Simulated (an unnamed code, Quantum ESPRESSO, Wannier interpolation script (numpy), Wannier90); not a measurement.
# FeCo: anomalous Hall and Nernst conductivities from Wannier functions

Wanted: a Wannier model of FeCo with spin–orbit coupling, checked against the run, and its Hall response.

Method: PBE, plane waves, spinors with spin–orbit coupling; Wannier interpolation on the unnamed code's states.

## (1) Set-up

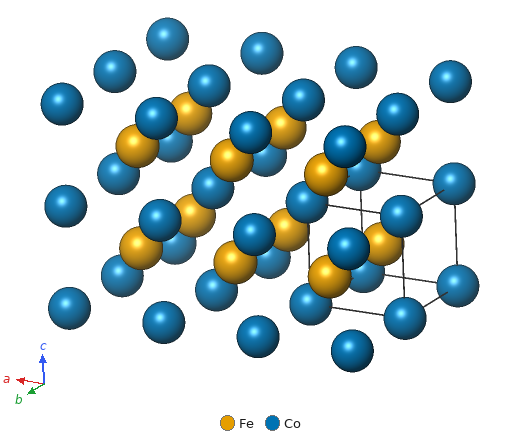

The cell as given, from a free direction (iron orange, cobalt blue). 3×2×2 cells are drawn. Some periodic images of atoms are drawn too.

The cell is taken from the Crystallography Open Database. 

## (2) Self-consistent run

Anomalous and spin Hall currents need spin–orbit coupling here, so the states are spinors from the start. The run fixes the density and the energy scale for the windows of the Wannier step. With the coupling on, the direction of the moments lowers the symmetry and decides which components may be finite. A path through the zone is solved too, as a test for the model.

Starting order: parallel moments, majority spin along (0.58, 0.58, 0.58).

input.yaml

```yaml
crystal:
  lattice:
    - [2.857, 0.0, 0.0]
    - [0.0, 2.857, 0.0]
    - [0.0, 0.0, 2.857]
  atoms:
    - { symbol: Fe, position: [0.5, 0.5, 0.5], spin: 2.8, spin_axis: [0.57735027, 0.57735027, 0.57735027] }
    - { symbol: Co, position: [0.0, 0.0, 0.0], spin: 1.8, spin_axis: [0.57735027, 0.57735027, 0.57735027] }
kpoints:
  mp_grid: { grid: [7, 7, 7] }
  band_path:
    path:
      - [0.0, 0.0, 0.0]
      - [0.0, 0.5, 0.0]
      - [0.5, 0.5, 0.0]
      - [0.0, 0.0, 0.0]
      - [0.5, 0.5, 0.5]
      - [0.0, 0.5, 0.0]
    npoints: 15
scf:
  occupations: { method: fermi_dirac, width: 0.05 }
  n_extra_bands: 21
  max_iter: 120
hamiltonian:
  xc: pbe
  pseudopotentials: { kind: nc_fr }
magnetization:
  noncollinear: true
  spin_orbit: true
basis:
  ecutwfc: 1040.0
output:
  write_bands: true
  eigenvalues: true
checkpoint:
  write: ck
```

Launch:

```
dft run input.yaml --threads 4 --pin off --max-ram 8192MiB --backend cpu --events-out ev --progress --plain --runs-dir out
```

Numbers of over 12 decimals in the logs are rounded to 6 here.

Log:

```text
Warning: basis.ecutwfc = 1040 eV is below the records' recommended 1306.14654 eV, and the density's cutoff is lower with it unless basis.ecutrho_ratio is high enough to keep the records' density cutoff: compare with a run at a higher cutoff
scf.n_extra_bands = 21 over 33 filled bands (N_el = 33.0): the run solves 54 bands
Engine: dft, aarch64-unknown-linux-gnu
Pseudopotentials: kind: nc_fr
Pseudopotential: Fe, nc_fr, valence charge 16, recommended cutoff 1224.512381 eV (normal), Fe.nc_fr.paw (PseudoDojo's, or run here from an input of PseudoDojo's: the run reads no file of this project's for it)
Pseudopotential: Co, nc_fr, valence charge 17, recommended cutoff 1306.14654 eV (normal), Co.nc_fr.paw (PseudoDojo's, or run here from an input of PseudoDojo's: the run reads no file of this project's for it)
Functional definition: PBE
  parameter kappa = 0.804
  parameter beta = 0.066725
  exchange = pbe_x(kappa = kappa, mu = beta*pi^2/3)
  correlation = pbe_c(beta = beta)
Crystal: 2 atoms, lattice volume = 23.320 Å³
Basis set: ecut = 1040 eV, 1791 PW (Γ)
Bands: 54, of which v1, the nominal top of the filled ones, is band 33 counted from 1 (32 counted from 0)
Symmetry: 6 space group operations + 6 with time reversal
Magnetic group: BNS 166.101 (UNI 1331), of the structure as read, at distance tolerance 2.9e-5 Å
k-points: 44 of 343 (time reversal used)
Projection manifold: j_resolved (fully-relativistic pseudo-atomic orbitals)
Non-local potential: Fe, projectors of the file, l = 0: 2, l = 1: 4, l = 2: 4
Non-local potential: Co, projectors of the file, l = 0: 2, l = 1: 4, l = 2: 4
Initial density: superposition of atomic densities (chi_scale 0.1, normalization cell)
Starting moments: Σ|m| = 4.6 μB on 2 of 2 sites
Initial wavefunctions: pseudopotential atomic-orbital guess
Functional: x = pbe(κ = 0.804, μ = 0.219515), c = pbe(β = 0.066725)
SCF iter   1: F=—  HF=-7573.685475 eV  |F-HF|=—  |Δ(HF+E_count)|=         —  Δρ=9.84e-2  dr2=1.62e0  dr2_m=1.55e0  ethr=3.10e-3  |M|=4.51e0 ∫|m|=4.54e0 μB  |m|>n=0.0e0 m-floor=0.0e0 τ_xc=6.1e-15 mc-row=0.0e0  β_m=0.30  ⟨swp⟩=9.4  Hψ=14399  notcnv=0  defer=189
preconditioner: auto → none  [metal: Δε(μ)=0.034 eV  Ē_g=13.691 eV  σ=0.050 eV  W_gap=0.16  n_scr=6 (ndim 8)  ℏωp=31.7 eV  f_vac=0.000  D(μ)=1.92/eV (n_scr^D=26)  sad-step TF]
SCF iter   2: F=—  HF=-7573.846932 eV  |F-HF|=—  |Δ(HF+E_count)|=   1.61e-1  Δρ=9.58e-2  dr2=1.66e0  dr2_m=8.95e-1  ethr=3.10e-3  |M|=4.47e0 ∫|m|=4.56e0 μB  |m|>n=0.0e0 m-floor=0.0e0 τ_xc=2.1e-3 mc-row=0.0e0  β_m=0.30  ⟨swp⟩=2.0  Hψ=3153  notcnv=0  defer=469
SCF iter   3: F=—  HF=-7573.866076 eV  |F-HF|=—  |Δ(HF+E_count)|=   1.91e-2  Δρ=5.40e-2  dr2=1.65e-1  dr2_m=4.68e-1  ethr=3.10e-3  |M|=4.52e0 ∫|m|=4.64e0 μB  |m|>n=0.0e0 m-floor=0.0e0 τ_xc=4.3e-3 mc-row=0.0e0  β_m=0.30  ⟨swp⟩=2.0  Hψ=2317  notcnv=0  defer=469
SCF iter   4: F=—  HF=-7573.929405 eV  |F-HF|=—  |Δ(HF+E_count)|=   6.33e-2  Δρ=4.00e-2  dr2=1.59e-2  dr2_m=2.56e-1  ethr=5.01e-4  |M|=4.53e0 ∫|m|=4.69e0 μB  |m|>n=0.0e0 m-floor=0.0e0 τ_xc=5.7e-3 mc-row=0.0e0  β_m=1.00  ⟨swp⟩=2.1  Hψ=3163  notcnv=0  defer=439
SCF iter   5: F=—  HF=-7574.031230 eV  |F-HF|=—  |Δ(HF+E_count)|=   1.02e-1  Δρ=9.85e-3  dr2=3.84e-3  dr2_m=1.56e-2  ethr=4.83e-5  |M|=4.54e0 ∫|m|=4.82e0 μB  |m|>n=0.0e0 m-floor=0.0e0 τ_xc=7.1e-3 mc-row=0.0e0  β_m=1.00  ⟨swp⟩=2.4  Hψ=3934  notcnv=0  defer=439
SCF iter   6: F=—  HF=-7574.039370 eV  |F-HF|=—  |Δ(HF+E_count)|=   8.14e-3  Δρ=3.31e-3  dr2=1.56e-3  dr2_m=1.75e-3  ethr=1.16e-5  |M|=4.55e0 ∫|m|=4.87e0 μB  |m|>n=0.0e0 m-floor=0.0e0 τ_xc=8.3e-3 mc-row=0.0e0  β_m=0.30  ⟨swp⟩=2.2  Hψ=3610  notcnv=0  defer=440
Mixer restart at iter 6: flushing history
spin-set hold released at iteration 6 (site moments contracting): the magnetisation degrees of freedom join the quasi-Newton model from the next iteration; the mixer history was flushed
SCF iter   7: F=—  HF=-7574.040522 eV  |F-HF|=—  |Δ(HF+E_count)|=   1.15e-3  Δρ=8.13e-3  dr2=1.54e-2  dr2_m=2.04e-3  ethr=4.74e-6  |M|=4.55e0 ∫|m|=4.87e0 μB  |m|>n=0.0e0 m-floor=0.0e0 τ_xc=9.2e-3 mc-row=0.0e0  β_m=0.14  ⟨swp⟩=1.8  Hψ=2776  notcnv=0  defer=440  recentre
SCF iter   8: F=—  HF=-7574.039598 eV  |F-HF|=—  |Δ(HF+E_count)|=   9.24e-4  Δρ=3.08e-3  dr2=2.25e-3  dr2_m=1.41e-3  ethr=4.74e-6  |M|=4.55e0 ∫|m|=4.87e0 μB  |m|>n=0.0e0 m-floor=0.0e0 τ_xc=8.8e-3 mc-row=0.0e0  β_m=0.02  ⟨swp⟩=2.0  Hψ=2638  notcnv=0  defer=440
SCF iter   9: F=—  HF=-7574.039545 eV  |F-HF|=—  |Δ(HF+E_count)|=   5.26e-5  Δρ=2.55e-3  dr2=9.06e-5  dr2_m=1.04e-3  ethr=4.74e-6  |M|=4.55e0 ∫|m|=4.87e0 μB  |m|>n=0.0e0 m-floor=0.0e0 τ_xc=9.1e-3 mc-row=0.0e0  β_m=0.03  ⟨swp⟩=1.0  Hψ=2017  notcnv=0  defer=440
SCF iter  10: F=—  HF=-7574.039741 eV  |F-HF|=—  |Δ(HF+E_count)|=   1.96e-4  Δρ=2.00e-3  dr2=3.56e-5  dr2_m=6.39e-4  ethr=2.74e-7  |M|=4.55e0 ∫|m|=4.87e0 μB  |m|>n=0.0e0 m-floor=0.0e0 τ_xc=9.8e-3 mc-row=0.0e0  β_m=0.12  ⟨swp⟩=2.2  Hψ=3015  notcnv=0  defer=440
SCF iter  11: F=—  HF=-7574.040070 eV  |F-HF|=—  |Δ(HF+E_count)|=   3.28e-4  Δρ=3.54e-4  dr2=2.98e-6  dr2_m=2.01e-5  ethr=1.08e-7  |M|=4.55e0 ∫|m|=4.89e0 μB  |m|>n=0.0e0 m-floor=0.0e0 τ_xc=1.2e-2 mc-row=0.0e0  β_m=0.26  ⟨swp⟩=2.2  Hψ=3507  notcnv=0  defer=440
SCF iter  12: F=—  HF=-7574.040080 eV  |F-HF|=—  |Δ(HF+E_count)|=   1.02e-5  Δρ=2.32e-4  dr2=2.19e-6  dr2_m=6.53e-7  ethr=9.02e-9  |M|=4.55e0 ∫|m|=4.89e0 μB  |m|>n=0.0e0 m-floor=0.0e0 τ_xc=1.3e-2 mc-row=0.0e0  β_m=0.38  ⟨swp⟩=2.2  Hψ=3425  notcnv=0  defer=440
SCF iter  13: F=—  HF=-7574.040079 eV  |F-HF|=—  |Δ(HF+E_count)|=   7.69e-7  Δρ=4.95e-5  dr2=2.89e-7  dr2_m=1.91e-7  ethr=6.63e-9  |M|=4.55e0 ∫|m|=4.89e0 μB  |m|>n=0.0e0 m-floor=0.0e0 τ_xc=1.3e-2 mc-row=0.0e0  β_m=0.69  ⟨swp⟩=2.1  Hψ=3266  notcnv=0  defer=440
SCF iter  14: F=—  HF=-7574.040079 eV  |F-HF|=—  |Δ(HF+E_count)|=   2.79e-8  Δρ=2.87e-5  dr2=1.91e-7  dr2_m=3.83e-8  ethr=3.03e-10  |M|=4.55e0 ∫|m|=4.89e0 μB  |m|>n=0.0e0 m-floor=0.0e0 τ_xc=1.3e-2 mc-row=0.0e0  β_m=0.70  ⟨swp⟩=10.1  Hψ=10026  notcnv=0
iter 15 met the thresholds in force, and the SCF goes on: an eigenvalue changes by 0.62 meV, over its tolerance of 0.50 meV (output.eigenvalues, Limitations)
SCF iter  15: F=-7574.040079 eV  HF=-7574.040079 eV  |F-HF|=1.31e-8  |Δ(HF+E_count)|=   1.43e-8  Δρ=8.05e-6  dr2=1.50e-8  dr2_m=3.82e-9  ethr=3.03e-10  |M|=4.55e0 ∫|m|=4.89e0 μB  |m|>n=0.0e0 m-floor=0.0e0 τ_xc=1.3e-2 mc-row=0.0e0  β_m=0.83  ⟨swp⟩=1.1  Hψ=4596  notcnv=0
SCF iter  16: F=-7574.040079 eV  HF=-7574.040079 eV  |F-HF|=6.10e-10  |Δ(HF+E_count)|=  3.27e-10  Δρ=1.71e-6  dr2=7.25e-10  dr2_m=2.43e-10  ethr=4.54e-11  |M|=4.55e0 ∫|m|=4.89e0 μB  |m|>n=0.0e0 m-floor=0.0e0 τ_xc=1.3e-2 mc-row=0.0e0  ⟨swp⟩=1.2  Hψ=4482  notcnv=0
SCF 1 converged in 16 iterations: F = -7574.040079 eV  dr2 = 7.25e-10
NSCF: frozen V_eff on 76 k-points
SCF converged after 16 iterations
an eigenvalue changed by more than its tolerance at an iteration that met the thresholds in force, so the SCF went on 1 time: the last check found none over its tolerance
Magnetization: |M| = 4.5521 μB,  M = (+2.6282, +2.6282, +2.6282) μB
Absolute magnetization: 4.8876 μB (∫|m|)
  site 0: m = (+1.6585, +1.6585, +1.6585) μB, |m| = 2.8727 μB  (R = 1.02 Å)
  site 1: m = (+1.0513, +1.0513, +1.0513) μB, |m| = 1.8208 μB  (R = 1.02 Å)
Free energy (F): -7574.040079 eV
Harris-Foulkes:  -7574.040079 eV  (|F-HF|=6.10e-10)
Internal energy: -7574.030168 eV  (E = F + TS)
E sigma→0 (E₀):  -7574.035124 eV
Entropy (-TS):   -0.009911 eV (-4.955 meV/atom)
Fermi energy:    18.413922 eV
--- Per-component energies (eV) ---
  E_band       = -482.053159
  E_kinetic    = 3406.645576
  E_local      = -5945.032461  (includes V_loc(G=0)·N_el)
  E_nonlocal   = -699.469907
  E_hartree    = 1906.866223
  E_xc         = -1246.810450
  E_vxc        = -1057.928908  (∫ρ·V_xc dr)
  E_ewald      = -4996.229151
  E_smearing   = -0.009911  (= −TS)
  E_closure    = 0.000000  (closes the sum)
  Σ components = -7574.040079   (vs F -7574.040079, Δ=0.00e0)
--- Band table (eV; the first three rows and the last of 44) ---
  k-point 0: bands = [... 29 lower, 17.2846, 17.3092, 17.3537, 17.3900, 19.2345, 19.2345, 19.9302, 19.9679, ... 17 higher]
  k-point 1: bands = [... 29 lower, 17.2173, 17.2301, 17.2674, 17.3733, 19.0208, 19.3127, 19.5474, 19.5909, ... 17 higher]
  k-point 2: bands = [... 29 lower, 16.9306, 17.1996, 17.2383, 17.6493, 18.4154, 18.7869, 18.8291, 19.4828, ... 17 higher]
  k-point 43: bands = [... 29 lower, 16.3934, 16.4374, 16.4446, 19.0246, 19.0260, 19.9048, 19.9060, 22.7021, ... 17 higher]
```

The job ended after 28 s (4 threads of Arm Neoverse V2, shared host; peak memory 0.64 GiB).

In the SCF lines HF is the Harris–Foulkes energy and dr2 the Hartree energy of the density residual, in eV; the loop may stop once dr2 is under the threshold and the program's other checks hold. Hψ counts applications of the Hamiltonian.

Numbers from this step:

- Fermi energy: 18.41 eV
- magnetization: 4.552 μB

Spin moment about the atom, smooth weight 0.5 Å wide by atom:

```csv
atom,x (μB),y (μB),z (μB),size
Fe1,1.59,1.59,1.59,2.75
Co2,1.03,1.03,1.03,1.79
```

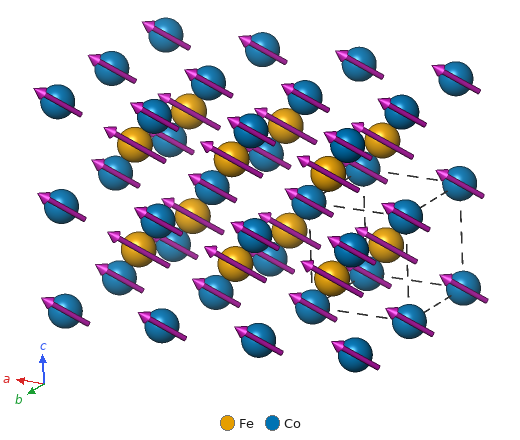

Spin moment about the atom, smooth weight 0.5 Å wide as arrows, the longest 2.75 μB. 3×2×2 cells are drawn. Some periodic images of atoms are drawn too.

The run ends ferromagnetic, in the typed pattern.

The cutoff lies under the one recommended for these potentials, to save time; total energies need not be converged at it.

## (3) The Wannier set

Hall sums need up to millions of k-points, far too many to solve directly. Wannier functions carry the Hamiltonian from a coarse mesh to any point. States in the frozen window are kept exactly on the mesh, and the wide outer window gives the s and p orbitals states to project on.

Trial orbitals: Fe 4s, Fe 4p, Fe 3d, Co 4s, Co 4p and Co 3d (36 spinor functions). The windows are counted from the Fermi energy of the run before: outer to 48.0 eV above it, frozen to 3.0 eV.

input.yaml, the sections that differ from step 2:

```yaml
kpoints:
  mp_grid: { grid: [7, 7, 7] }
checkpoint:
  read: ck
  post_process_only: true
output:
  wannier:
    kmesh: [5, 5, 5]
    projections:
      - { species: Fe, l: s, shell: 4 }
      - { species: Fe, l: p, shell: 4 }
      - { species: Fe, l: d, shell: 3 }
      - { species: Co, l: s, shell: 4 }
      - { species: Co, l: p, shell: 4 }
      - { species: Co, l: d, shell: 3 }
    seedname: w
    disentanglement:
      window: [9.17, 66.41]
      frozen_window: [9.17, 21.41]
      conv_tol: 1.0e-07
      mix: 0.5
    minimise: true
    conv_tol: 1.0e-05
    max_iter: 1500
    write_tb: true
    ahc: { kmesh: [15, 15, 15], sigma_tolerance_s_per_cm: 50.0 }
# crystal, scf, hamiltonian, magnetization, basis: as in step 2
```

Log:

```text
[...]
Fe: the file doesn't list 4p, so it is added from the neutral free atom
Co: the file doesn't list 4p, so it is added from the neutral free atom
[...]
Crystal: 2 atoms, lattice volume = 23.320 Å³
Basis set: ecut = 1040 eV, 1791 PW (Γ)
Bands: 54, of which v1, the nominal top of the filled ones, is band 33 counted from 1 (32 counted from 0)
Symmetry: 6 space group operations + 6 with time reversal
[...]
k-points: 44 of 343 (time reversal used)
Projection manifold: j_resolved (fully-relativistic pseudo-atomic orbitals)
[...]
Stability of the state it starts from, as read at its close in the noncollinear treatment: not read negative (Ritz values of 1 − χ₀K, real part plus size of imaginary part, from 0.66 to 0.71, by the mixing steps under the symmetry group of the SCF that read it, where an eigenvalue check first deferred convergence)
Starting moments: Σ|m| = 4.6 μB on 2 of 2 sites; this step starts from the density that it was given
[...]
NSCF: frozen V_eff on 44 k-points
SCF 1: post-processed at a frozen density
[...]
WARN: eigensolver did not converge (k=0): 4 band(s) unlocked after 20 sweeps at ethr=1.49e-12 eV (storage-precision floor; scheduled 1.00e-12 eV) (lowest unlocked band 50, counted from 0; max residual 1.46e-2 eV among the unlocked bands, 1.46e-2 eV over every band; other slots of this pass that fall short are told together in one closing line; warning suppressed until the next SCF loop or pass starts)
WARN: eigensolver did not converge in 8 slots of this pass, the one above among them; of largest residual over every band (k=0): 4 band(s) unlocked (lowest unlocked band 50, counted from 0; max residual 1.46e-2 eV among the unlocked bands, 1.46e-2 eV over every band); of lowest unlocked band (k=0): band 50
the Wannier pass solved 21 of the 125 points of its mesh, and has the states at the others by symmetry: states obtained by the crystal's operations at points that were solved too leave a residual of 6.58e-13 eV (read by the count's bands and the next), within 5.56e-6 eV
[...]
post-processed at a frozen density (a non-self-consistent diagonalisation pass)
Frozen density: held to its close (this run's Kohn–Sham map moves it by 0.979 times the closing residual that it is held to, a close tighter than 2.5e-8 e/Å³ being held as that figure; up to 4 times is held)
Magnetization: |M| = 4.5521 μB,  M = (+2.6282, +2.6282, +2.6282) μB
Absolute magnetization: 4.8876 μB (∫|m|)
  site 0: m = (+1.6585, +1.6585, +1.6585) μB, |m| = 2.8727 μB  (R = 1.02 Å)
  site 1: m = (+1.0513, +1.0513, +1.0513) μB, |m| = 1.8208 μB  (R = 1.02 Å)
Free energy (F): -7574.040079 eV
[...]
Internal energy: -7574.030168 eV  (E = F + TS)
E sigma→0 (E₀):  -7574.035124 eV
Entropy (-TS):   -0.009911 eV (-4.955 meV/atom)
Fermi energy:    18.413922 eV
[...]
--- Band table (eV; the first three rows and the last of 44) ---
  k-point 0: bands = [... 29 lower, 17.2846, 17.3092, 17.3537, 17.3900, 19.2345, 19.2345, 19.9302, 19.9679, ... 17 higher]
  k-point 1: bands = [... 29 lower, 17.2173, 17.2301, 17.2674, 17.3733, 19.0208, 19.3127, 19.5474, 19.5909, ... 17 higher]
  k-point 2: bands = [... 29 lower, 16.9306, 17.1996, 17.2383, 17.6493, 18.4154, 18.7869, 18.8291, 19.4828, ... 17 higher]
  k-point 43: bands = [... 29 lower, 16.3934, 16.4374, 16.4446, 19.0246, 19.0260, 19.9048, 19.9060, 22.7021, ... 17 higher]
Wannier search: line search 1 of at most 1500: gauge-dependent spread (as the search counts it) 12.7023885 Å², largest recent change 5.1e0 Å² and fall left 4.6e-2 Å² against conv_tol 1.0e-5 Å², 0 stops escaped
```

Wall time 72 s (4 threads); peak memory 1.4 GiB.

Numbers from this step:

```yaml
gauge_invariant_spread: 20.05 Å²
total_spread: 24.80 Å²
line_searches_of_the_spread: 33
subspace_iterations: 82
mean_miss_of_frozen_states_between_mesh_points: 0.004683 eV
```

w.ahc.toml

```text
mesh = [15, 15, 15]
sigma_tolerance_s_per_cm = 50.0
# the errors of sigma are of its sum over the zone: they say nothing of the Wannier model that is summed
dis_n_iter = 82
dis_converged = true
minimise_n_iter = 33
minimise_converged = true
minimise_end = "settled"
b_vectors_match_mmn = true
fermi_source = "both-meshes"

[[fermi]]
fermi_ev = 18.4117
sigma_source = "wannier-interpolation"
sigma_s_per_cm = [-135.0886, -144.2110, -118.3475]

[fermi.scan]
fermi_ev = 18.4117
bz_sum = "stratified"
sigma_s_per_cm = [-135.0886, -144.2110, -118.3475]
sigma_error_s_per_cm = [16.1707, 19.9699, 14.9440]
stratified_sigma_s_per_cm = [-135.0886, -144.2110, -118.3475]
stratified_standard_error_s_per_cm = [16.1707, 19.9699, 14.9440]
near_crossing_error_s_per_cm = 28.4226
filled_states_min_max = [16, 21]
cells_refined = 0

[fermi.scan.terms_ang2]
omega_bar = [-0.0008, -0.0008, -0.0008]
d_a = [0.0038, 0.0030, 0.0035]
d_d = [0.1264, 0.1359, 0.1107]
```

The run warns that some states missed the solver's threshold; the test on the path below shows whether that reached the model.

(Part 1 of 2 ends here.)

[Logs and program files are shortened in this print: banners, set-up blocks, solver, clock and traceback lines can be left out without a mark of their own.]

[Logs are printed without paths, hosts, clocks, repeated set-up lines and the standing remarks that a program may print on its own settings, such as how far it seeks lower states.]

[Hosts, paths, dates, database ids (printed as entryN), source tags and the programs' standing remarks are cut or masked in the printed files.]

[Where a cell is said to come from a database of computed structures, the database is the Materials Project.]

[Lattice constants of own cells that a recipe calls measured were typed without a cited source.]

[This study's Quantum ESPRESSO runs used version 7.5.]
